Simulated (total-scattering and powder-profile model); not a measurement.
# Li₂FeSiO₄: G(r) from the crystal structure

Li₂FeSiO₄, monoclinic, space group P2₁ (No. 4), a = 8.325 Å, b = 5.105 Å, c = 8.347 Å and β = 99.1° (computed by DFT). G(r) = 4πr(ρ(r) − ρ₀) was simulated for X-rays from the atoms' positions and thermal motion, cut at Q = 20 Å⁻¹ as a measurement would be.

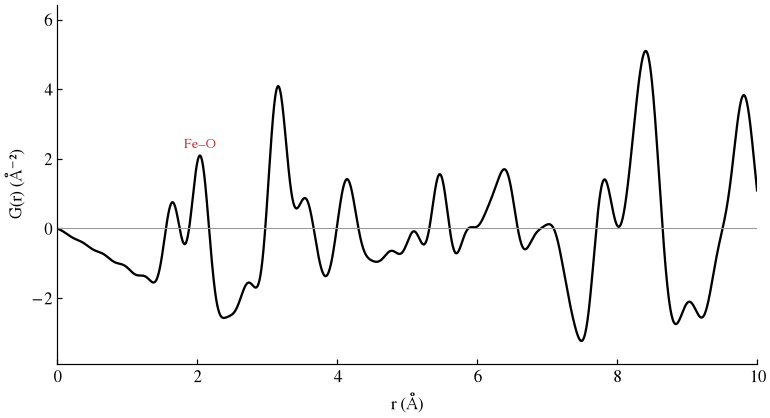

Si–O pairs make the first peak, at 1.65 Å. In the structure Si has on average four O neighbours at 1.66 Å. Li–O pairs at 1.94 to 2.05 Å lie under the same peak or beside it. Next come Fe–O pairs at 2.02 to 2.11 Å. With X-rays a pair counts by the product of its electrons: Fe–Fe weighs 75 times as much as Li–Li. Below the first distance there are no pairs, so G(r) falls along −4πρ₀r, here with ρ₀ = 0.091 atoms/Å³; the ripples on that line and between the peaks come from the cut at Q = 20 Å⁻¹.
